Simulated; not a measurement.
Molecular dynamics, with input and output: CH4ClFO2Si

System: CH4ClFO2Si.
Method: RKS r2SCAN/6-31G*.

The geometry comes from this level: PBE0-D4/def2-TZVP. Figures and captions count atoms from 1; the log counts them from 0 in places.

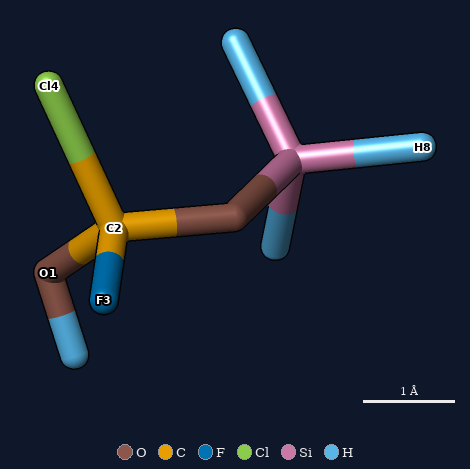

**Figure 1.** The input geometry (stick view, seen at a tilt; atoms are numbered from 1 in the order of the input). Bond lengths as drawn: C–Cl 1.79 Å, C–F 1.35 Å, C–O 1.35 to 1.37 Å, H–O 0.97 Å, H–Si 1.48 Å and O–Si 1.67 Å.

### Results in brief

| quantity | value |
| --- | --- |
| outcome | finished |
| mean temperature over the second half | 324 K |
| trajectory | 30 steps, 60 fs |
| ensemble | nvt_nose_hoover |
| temperature in the input | 700 K |
| time step | 2 fs |
| potential energy (last step) | −28307.0936 eV |
| SCF solution under orbital rotations (last step) | stable |
| largest force (length of the vector) (last step) | 4.791 eV/Å |
| dipole moment (last step) | 2.07 D |
| hardware | 4 threads of AMD EPYC, 15 GiB of memory available, shared host |
| wall time | 24 s (CPU time 90 s) |
| peak memory | 0.19 GiB |

### Notes

So short a trajectory is not equilibrated. The temperature stays far from the 700 K of the thermostat over the second half: the run isn't equilibrated.

### Input
```yaml
crystal:
  periodic: [false, false, false]
  atoms:
    - {symbol: O, position_ang: [0.386768, -1.025643, -1.302321]}
    - {symbol: C, position_ang: [-0.763000, -0.564099, -0.728997]}
    - {symbol: F, position_ang: [-1.689435, -1.545204, -0.691403]}
    - {symbol: Cl, position_ang: [-1.379654, 0.721900, -1.807229]}
    - {symbol: O, position_ang: [-0.612873, -0.121521, 0.536652]}
    - {symbol: Si, position_ang: [0.623129, 0.873053, 1.071461]}
    - {symbol: H, position_ang: [0.661564, -1.810651, -0.810245]}
    - {symbol: H, position_ang: [0.194774, 1.273258, 2.427560]}
    - {symbol: H, position_ang: [0.770062, 2.040616, 0.174383]}
    - {symbol: H, position_ang: [1.891565, 0.107190, 1.133141]}
basis:
  gaussian: {orbitals: "6-31G*"}
hamiltonian: {xc: {name: r2SCAN}}
md: {timestep: 2 fs, n_steps: 30, ensemble: nvt_nose_hoover, temperature: 700, initial_velocities: maxwell_boltzmann, seed: 226}
```

Run as:
```bash
dft run in.yaml --threads 4 --pin off --events-out ev --progress --plain --max-ram 10444MiB
```

### Log
```
Functional definition: r2SCAN
  name "r2SCAN"
  cite "Furness, Kaplan, Ning, Perdew & Sun, J. Phys. Chem. Lett. 11, 8208 (2020) doi:10.1021/acs.jpclett.0c02405"
  cite "Furness, Kaplan, Ning, Perdew & Sun, J. Phys. Chem. Lett. 11, 9248 (2020) doi:10.1021/acs.jpclett.0c03077"
  parent r2scan
  parameter k0 = 0.174
  parameter k1 = 0.065
  parameter a1 = 4.9479
  exchange = r2scan_x(k0 = k0, k1 = k1, a1 = a1)
  correlation = r2scan_c
1174 factors; their error is unknown
mean field evaluation 1: about -28302.3757 eV, gradient 5.8e1 eV
mean field evaluation 2: about -28293.1592 eV, gradient 9.3e1 eV
mean field evaluation 4: about -28307.7356 eV, gradient 4.6e0 eV
mean field evaluation 8: about -28307.7740 eV, gradient 9.2e-2 eV
mean field evaluation 16: about -28307.6914 eV, gradient 1.7e-4 eV
mean field -28307.69137575 eV, -1040.2884704163 hartree, gradient 3.8e-5 eV, S^2 0.000000; 0 other end points of the search recorded, 0 dependent functions left out
the calculation of the forces begins
reference -28307.69138466 eV, -1040.2884707439 hartree; 33, 33 occupied and 73, 73 virtual orbitals, 1174 factors
md step     0: t =     0.00 fs  T =   700.0 K  F+E_penalty+E_count = -28307.69137575 eV  E_kin = 0.723856 eV  conserved = -28306.96751975 eV  (29 SCF iters)
these checks for a lower state are left out or cut short: starts, cluster_reference, orbital_swaps, neighbouring_geometries, increment
1174 factors; their error is unknown
mean field -28307.51845555 eV, -1040.2821157165 hartree, gradient 1.2e-5 eV, S^2 0.000000; 0 other end points of the search recorded, 0 dependent functions left out
the calculation of the forces begins
reference -28307.51846441 eV, -1040.2821160420 hartree; 33, 33 occupied and 73, 73 virtual orbitals, 1174 factors
md step     1: t =     2.00 fs  T =   560.4 K  F+E_penalty+E_count = -28307.51845555 eV  E_kin = 0.579493 eV  conserved = -28306.93897436 eV  (30 SCF iters)
[... from here on the SCF iterations and repeated set-up lines of each step are left out, up to the last step ...]
md step     2: t =     4.00 fs  T =   467.3 K  F+E_penalty+E_count = -28307.41606310 eV  E_kin = 0.483275 eV  conserved = -28306.93288941 eV  (32 SCF iters)
md step     3: t =     6.00 fs  T =   502.1 K  F+E_penalty+E_count = -28307.47502652 eV  E_kin = 0.519200 eV  conserved = -28306.95613919 eV  (30 SCF iters)
md step     4: t =     8.00 fs  T =   416.1 K  F+E_penalty+E_count = -28307.37034996 eV  E_kin = 0.430239 eV  conserved = -28306.94073612 eV  (31 SCF iters)
md step     5: t =    10.00 fs  T =   343.3 K  F+E_penalty+E_count = -28307.28241230 eV  E_kin = 0.355040 eV  conserved = -28306.92838254 eV  (31 SCF iters)
md step     6: t =    12.00 fs  T =   436.2 K  F+E_penalty+E_count = -28307.38760430 eV  E_kin = 0.451083 eV  conserved = -28306.93808989 eV  (31 SCF iters)
md step     7: t =    14.00 fs  T =   562.0 K  F+E_penalty+E_count = -28307.53919939 eV  E_kin = 0.581123 eV  conserved = -28306.96051391 eV  (31 SCF iters)
md step     8: t =    16.00 fs  T =   484.4 K  F+E_penalty+E_count = -28307.44382435 eV  E_kin = 0.500890 eV  conserved = -28306.94637973 eV  (30 SCF iters)
md step     9: t =    18.00 fs  T =   418.2 K  F+E_penalty+E_count = -28307.35231387 eV  E_kin = 0.432452 eV  conserved = -28306.92429358 eV  (32 SCF iters)
md step    10: t =    20.00 fs  T =   511.8 K  F+E_penalty+E_count = -28307.48552324 eV  E_kin = 0.529212 eV  conserved = -28306.96191277 eV  (32 SCF iters)
md step    11: t =    22.00 fs  T =   441.2 K  F+E_penalty+E_count = -28307.39385491 eV  E_kin = 0.456195 eV  conserved = -28306.94457611 eV  (31 SCF iters)
md step    12: t =    24.00 fs  T =   318.4 K  F+E_penalty+E_count = -28307.25229860 eV  E_kin = 0.329212 eV  conserved = -28306.93117106 eV  (32 SCF iters)
md step    13: t =    26.00 fs  T =   343.4 K  F+E_penalty+E_count = -28307.27968697 eV  E_kin = 0.355098 eV  conserved = -28306.93384525 eV  (31 SCF iters)
md step    14: t =    28.00 fs  T =   436.6 K  F+E_penalty+E_count = -28307.40329675 eV  E_kin = 0.451509 eV  conserved = -28306.96259489 eV  (31 SCF iters)
md step    15: t =    30.00 fs  T =   313.5 K  F+E_penalty+E_count = -28307.25685669 eV  E_kin = 0.324153 eV  conserved = -28306.94513004 eV  (31 SCF iters)
md step    16: t =    32.00 fs  T =   221.4 K  F+E_penalty+E_count = -28307.13580150 eV  E_kin = 0.228923 eV  conserved = -28306.92058538 eV  (32 SCF iters)
md step    17: t =    34.00 fs  T =   343.0 K  F+E_penalty+E_count = -28307.29817712 eV  E_kin = 0.354647 eV  conserved = -28306.95876051 eV  (32 SCF iters)
md step    18: t =    36.00 fs  T =   323.5 K  F+E_penalty+E_count = -28307.26316936 eV  E_kin = 0.334534 eV  conserved = -28306.94581511 eV  (32 SCF iters)
md step    19: t =    38.00 fs  T =   234.1 K  F+E_penalty+E_count = -28307.15134458 eV  E_kin = 0.242065 eV  conserved = -28306.92822339 eV  (32 SCF iters)
md step    20: t =    40.00 fs  T =   292.4 K  F+E_penalty+E_count = -28307.21654261 eV  E_kin = 0.302331 eV  conserved = -28306.93498137 eV  (32 SCF iters)
md step    21: t =    42.00 fs  T =   410.5 K  F+E_penalty+E_count = -28307.35838518 eV  E_kin = 0.424444 eV  conserved = -28306.95733315 eV  (31 SCF iters)
md step    22: t =    44.00 fs  T =   339.3 K  F+E_penalty+E_count = -28307.27089405 eV  E_kin = 0.350820 eV  conserved = -28306.94641145 eV  (31 SCF iters)
md step    23: t =    46.00 fs  T =   274.9 K  F+E_penalty+E_count = -28307.17471176 eV  E_kin = 0.284231 eV  conserved = -28306.91937935 eV  (32 SCF iters)
md step    24: t =    48.00 fs  T =   412.0 K  F+E_penalty+E_count = -28307.35231527 eV  E_kin = 0.426027 eV  conserved = -28306.95824619 eV  (32 SCF iters)
md step    25: t =    50.00 fs  T =   413.7 K  F+E_penalty+E_count = -28307.33497723 eV  E_kin = 0.427799 eV  conserved = -28306.94298127 eV  (30 SCF iters)
md step    26: t =    52.00 fs  T =   337.8 K  F+E_penalty+E_count = -28307.24304660 eV  E_kin = 0.349324 eV  conserved = -28306.93317920 eV  (31 SCF iters)
md step    27: t =    54.00 fs  T =   347.7 K  F+E_penalty+E_count = -28307.24886371 eV  E_kin = 0.359577 eV  conserved = -28306.93224565 eV  (31 SCF iters)
md step    28: t =    56.00 fs  T =   410.3 K  F+E_penalty+E_count = -28307.33392892 eV  E_kin = 0.424292 eV  conserved = -28306.95665523 eV  (31 SCF iters)
md step    29: t =    58.00 fs  T =   292.3 K  F+E_penalty+E_count = -28307.19365519 eV  E_kin = 0.302289 eV  conserved = -28306.94229498 eV  (31 SCF iters)
these checks for a lower state are left out or cut short: starts, cluster_reference, orbital_swaps, neighbouring_geometries, increment
1174 factors; their error is unknown
mean field -28307.09357716 eV, -1040.2665017235 hartree, gradient 1.2e-5 eV, S^2 0.000000; 0 other end points of the search recorded, 0 dependent functions left out
the calculation of the forces begins
reference -28307.09358582 eV, -1040.2665020416 hartree; 33, 33 occupied and 73, 73 virtual orbitals, 1174 factors
1174 factors; their error is unknown
mean field evaluation 256: about -28306.8758 eV, gradient 1.2e1 eV
mean field -28307.09357716 eV, -1040.2665017235 hartree, gradient 1.7e-5 eV, S^2 0.000000; 1 other end points of the search recorded, 0 dependent functions left out
the calculation of the forces begins
reference -28307.09358582 eV, -1040.2665020416 hartree; 33, 33 occupied and 73, 73 virtual orbitals, 1174 factors
md step    30: t =    60.00 fs  T =   224.4 K  F+E_penalty+E_count = -28307.09357716 eV  E_kin = 0.232054 eV  conserved = -28306.91546943 eV  (30 SCF iters)
```

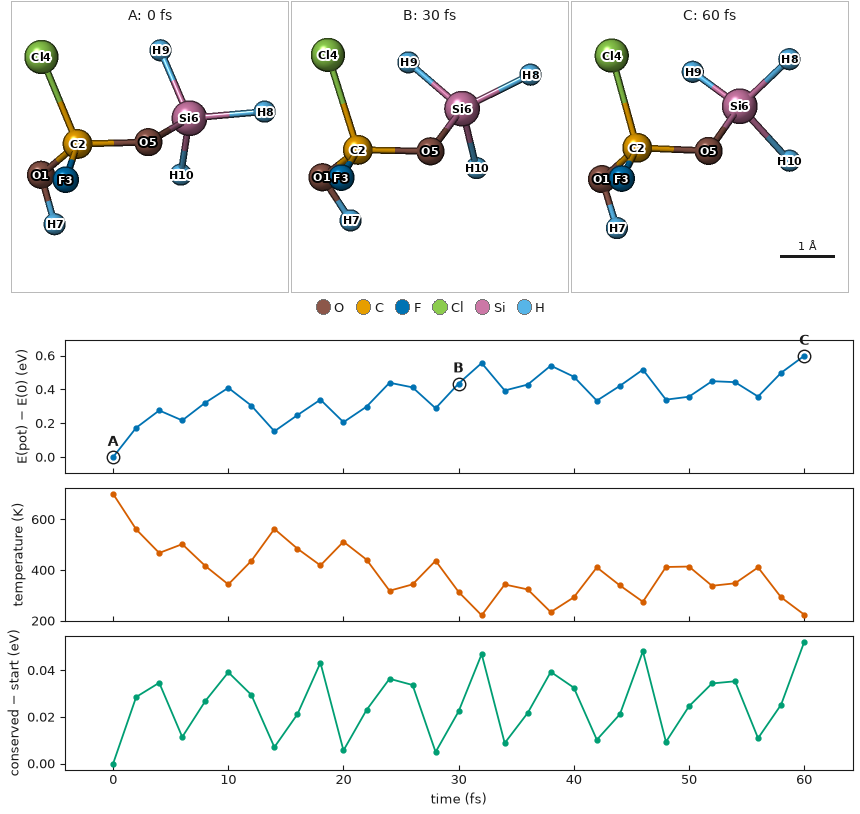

**Figure 2.** Frames of the molecular dynamics (ball-and-stick, seen at a tilt) above the curves, on which the letters mark them. The trajectory kept here has 31 frames over 60 fs. The temperature starts at 700 K, ranges from 221 to 700 K and averages 324 K over the second half. The potential energy ends 0.598 eV above its first value. The conserved quantity stays within 0.052 eV. After an unweighted best fit of the last frame on the first, the root-mean-square displacement is 0.45 Å.

```
Total energy: -28307.09358582 eV, -1040.2665020416 hartree
Atom 0 at     0.373279    -1.125654    -1.277088 Å, force     0.906939    -0.293408    -0.818459 eV/Å
Atom 1 at    -0.761633    -0.660276    -0.717678 Å, force     0.727007     1.773528     1.058691 eV/Å
Atom 2 at    -1.690632    -1.560690    -0.782785 Å, force    -2.092348    -1.665059    -0.114298 eV/Å
Atom 3 at    -1.293696     0.816417    -1.612408 Å, force    -0.250467     0.241962    -0.780433 eV/Å
Atom 4 at    -0.576193    -0.320313     0.585565 Å, force     0.383121     0.099248    -0.155272 eV/Å
Atom 5 at     0.530148     0.965580     0.853207 Å, force    -1.302599    -1.996278     4.155556 eV/Å
Atom 6 at     0.498797    -1.943148    -0.766723 Å, force     0.501288    -0.295893    -0.138382 eV/Å
Atom 7 at    -0.340720     1.867956     1.577003 Å, force    -0.247646     0.867802     0.173367 eV/Å
Atom 8 at     1.129484     1.543669    -0.217415 Å, force     1.490408     1.007877    -2.437359 eV/Å
Atom 9 at     1.436193     0.420385     1.971987 Å, force    -0.115702     0.260221    -0.943411 eV/Å
Dipole moment:     0.378290    -0.151189     0.139989 e Å
```

### Trajectory as extended XYZ (Å, eV, eV/Å), 10 of the 31 frames kept, from step=0 to step=30
```
10
Properties=species:S:1:pos:R:3:forces:R:3 step=0 time_fs=0.0 energy=-28307.69138 temperature=700.0
O     0.3868   -1.0256   -1.3023    0.3695   0.2737  -0.4838
C    -0.7630   -0.5641   -0.7290    0.0161  -0.1197   0.0369
F    -1.6894   -1.5452   -0.6914   -0.3188  -0.3302   0.0352
Cl   -1.3797    0.7219   -1.8072   -0.1542   0.3685  -0.3246
O    -0.6129   -0.1215    0.5367   -0.3461  -0.1389   0.3729
Si    0.6231    0.8731    1.0715    0.2668   0.1894   0.0409
H     0.6616   -1.8107   -0.8102    0.0414  -0.3209   0.2575
H     0.1948    1.2733    2.4276    0.0157   0.0225   0.0406
H     0.7701    2.0406    0.1744    0.0311   0.0554  -0.0096
H     1.8916    0.1072    1.1331    0.0784   0.0003   0.0340
10
Properties=species:S:1:pos:R:3:forces:R:3 step=3 time_fs=6.0 energy=-28307.47503 temperature=502.1
O     0.3919   -1.0235   -1.2908    0.2365  -0.9960   0.6764
C    -0.7750   -0.5890   -0.7348    0.3758   1.1784   0.7210
F    -1.7036   -1.5445   -0.7168   -0.4124  -0.5644   0.1842
Cl   -1.3643    0.7331   -1.7795   -0.2159   0.3519  -0.2402
O    -0.5872   -0.1591    0.5803   -1.3890  -1.0994  -1.6071
Si    0.6037    0.8839    1.0247    1.4059   0.4068   0.7457
H     0.6300   -1.7346   -0.6415    0.3829   0.2561  -0.7236
H    -0.0297    1.3249    2.2870    0.4911   0.1479   0.2306
H     0.9121    2.0371    0.1517   -0.2888   0.0406  -0.2248
H     1.9287    0.1323    1.1290   -0.5862   0.2782   0.2377
10
Properties=species:S:1:pos:R:3:forces:R:3 step=7 time_fs=14.0 energy=-28307.53920 temperature=562.0
O     0.4031   -1.0391   -1.2664    0.3572  -0.3421   0.0385
C    -0.7759   -0.5844   -0.7132    0.3171  -0.9919   0.3319
F    -1.7318   -1.5564   -0.7461    0.1727   0.1894   0.0770
Cl   -1.3469    0.7533   -1.7462   -0.1488   0.2846  -0.2215
O    -0.5938   -0.2391    0.5908   -0.3232   0.4084  -0.5563
Si    0.5952    0.9096    0.9758    0.0305   0.4050   0.4899
H     0.7997   -1.6662   -0.6098   -0.4354   0.3879  -0.4758
H    -0.0589    1.4550    2.1783    0.2934   0.1869   0.2590
H     0.9293    2.0241    0.0293   -0.3614  -0.4015  -0.0556
H     1.8647    0.2066    1.2567    0.0977  -0.1267   0.1129
10
Properties=species:S:1:pos:R:3:forces:R:3 step=10 time_fs=20.0 energy=-28307.48552 temperature=511.8
O     0.4134   -1.0522   -1.2541    0.1621   0.1269  -0.6744
C    -0.7665   -0.6032   -0.6874   -0.0547  -1.5200  -0.9810
F    -1.7506   -1.5635   -0.7662    0.4946   0.3542   0.0212
Cl   -1.3356    0.7716   -1.7235   -0.0929   0.0549  -0.1853
O    -0.6101   -0.2936    0.5827    0.6553   1.6363   1.5273
Si    0.5894    0.9355    0.9498   -0.0046  -1.1879   1.0427
H     0.9013   -1.6306   -0.6329   -0.5643   0.1138   0.0664
H     0.0668    1.6136    2.1565   -0.1086   0.0226  -0.0339
H     0.8068    1.8889   -0.1319    0.0732   0.0830  -0.3410
H     1.8625    0.2121    1.3943   -0.5600   0.3162  -0.4419
10
Properties=species:S:1:pos:R:3:forces:R:3 step=13 time_fs=26.0 energy=-28307.27969 temperature=343.4
O     0.4246   -1.0608   -1.2575   -0.5094   0.1255  -0.6347
C    -0.7584   -0.6595   -0.6853   -0.3336   0.6743  -0.5051
F    -1.7608   -1.5651   -0.7857    0.5231  -0.1131   0.0833
Cl   -1.3254    0.7904   -1.7027   -0.1714  -0.3513  -0.1933
O    -0.6138   -0.3159    0.6023    0.7130   1.1029   0.7964
Si    0.5806    0.9482    0.9352   -1.3387   0.8750  -1.1413
H     0.8644   -1.6062   -0.5996    0.2792  -0.5289   0.4164
H     0.1567    1.7762    2.1241   -0.2493  -0.2793  -0.5132
H     0.7242    1.8166   -0.3981    0.1156  -0.9709   1.7045
H     1.7529    0.2749    1.4193    0.9714  -0.5342  -0.0130
10
Properties=species:S:1:pos:R:3:forces:R:3 step=17 time_fs=34.0 energy=-28307.29818 temperature=343.0
O     0.4315   -1.0819   -1.2664   -0.9845  -0.0252  -0.0904
C    -0.7586   -0.6970   -0.6959    0.1484   2.2759   0.7449
F    -1.7606   -1.5716   -0.8091    0.4128  -0.3200   0.2945
Cl   -1.3140    0.8102   -1.6775   -0.2019  -0.6571  -0.1553
O    -0.5985   -0.3140    0.6476   -0.0664  -0.2005  -1.1349
Si    0.5534    0.9617    0.9116    0.6185  -1.4478   0.2115
H     0.8148   -1.6466   -0.5881    0.5622  -0.5696   0.3015
H     0.1198    1.9262    1.9373   -0.2726  -0.0590   0.1151
H     0.7348    1.5325   -0.4065    0.3901   0.5613  -0.1927
H     1.8337    0.2508    1.3663   -0.6066   0.4419  -0.0943
10
Properties=species:S:1:pos:R:3:forces:R:3 step=20 time_fs=40.0 energy=-28307.21654 temperature=292.4
O     0.4216   -1.1079   -1.2652   -0.5785   0.3002   0.0525
C    -0.7559   -0.6577   -0.6830    0.2295   0.0142   0.2401
F    -1.7512   -1.5821   -0.8208    0.6679   0.5265   0.5742
Cl   -1.3076    0.8180   -1.6603   -0.1745  -0.6789  -0.0873
O    -0.5864   -0.3137    0.6582   -0.3862  -0.2257  -1.2770
Si    0.5370    0.9528    0.8984   -0.0735   1.3502  -1.8742
H     0.8549   -1.7304   -0.6488   -0.3053   0.0757   0.0381
H    -0.0174    2.0065    1.8303    0.1619  -0.5757  -0.2236
H     0.8863    1.5587   -0.5342   -0.3164  -0.3896   1.7912
H     1.7702    0.3406    1.3051    0.7753  -0.3969   0.7660
10
Properties=species:S:1:pos:R:3:forces:R:3 step=23 time_fs=46.0 energy=-28307.17471 temperature=274.9
O     0.3988   -1.1267   -1.2637    0.2938   0.4504   0.0700
C    -0.7476   -0.6171   -0.6641   -0.2114  -2.0216  -0.8184
F    -1.7303   -1.5837   -0.8223    0.3802   0.8935   0.7031
Cl   -1.3028    0.8196   -1.6439    0.0027  -0.2855  -0.0834
O    -0.5819   -0.3179    0.6426   -0.2463   0.0835  -0.4939
Si    0.5232    0.9527    0.8701    1.0462  -1.4583   2.6177
H     0.8154   -1.8133   -0.6852   -0.7013   0.5559  -0.1705
H    -0.1341    1.9442    1.6911   -0.2646   0.3496   0.6246
H     0.9915    1.5382   -0.2665    0.6942   1.1846  -2.5384
H     1.8289    0.3624    1.4493   -0.9936   0.2479   0.0892
10
Properties=species:S:1:pos:R:3:forces:R:3 step=27 time_fs=54.0 energy=-28307.24886 temperature=347.7
O     0.3718   -1.1263   -1.2694    1.1568  -0.5865   0.2804
C    -0.7485   -0.6387   -0.6792   -0.4488   0.1262  -0.8113
F    -1.6953   -1.5654   -0.8050   -1.1876  -0.5917   0.3980
Cl   -1.2967    0.8176   -1.6234   -0.1571   0.0618  -0.4309
O    -0.5818   -0.3210    0.6083    0.2727   0.1101   0.2136
Si    0.5255    0.9489    0.8565   -0.1387   2.0804  -0.1975
H     0.5854   -1.8866   -0.6656    0.1686   0.4458  -0.7336
H    -0.3174    1.9058    1.6742    0.4404  -0.1448  -0.3845
H     1.1756    1.6992   -0.3958   -0.7626  -1.0648   1.3144
H     1.5623    0.4453    1.7262    0.6563  -0.4364   0.3515
10
Properties=species:S:1:pos:R:3:forces:R:3 step=30 time_fs=60.0 energy=-28307.09358 temperature=224.4
O     0.3733   -1.1257   -1.2771    0.9069  -0.2934  -0.8185
C    -0.7616   -0.6603   -0.7177    0.7270   1.7735   1.0587
F    -1.6906   -1.5607   -0.7828   -2.0923  -1.6651  -0.1143
Cl   -1.2937    0.8164   -1.6124   -0.2505   0.2420  -0.7804
O    -0.5762   -0.3203    0.5856    0.3831   0.0992  -0.1553
Si    0.5301    0.9656    0.8532   -1.3026  -1.9963   4.1556
H     0.4988   -1.9431   -0.7667    0.5013  -0.2959  -0.1384
H    -0.3407    1.8680    1.5770   -0.2476   0.8678   0.1734
H     1.1295    1.5437   -0.2174    1.4904   1.0079  -2.4374
H     1.4362    0.4204    1.9720   -0.1157   0.2602  -0.9434
```
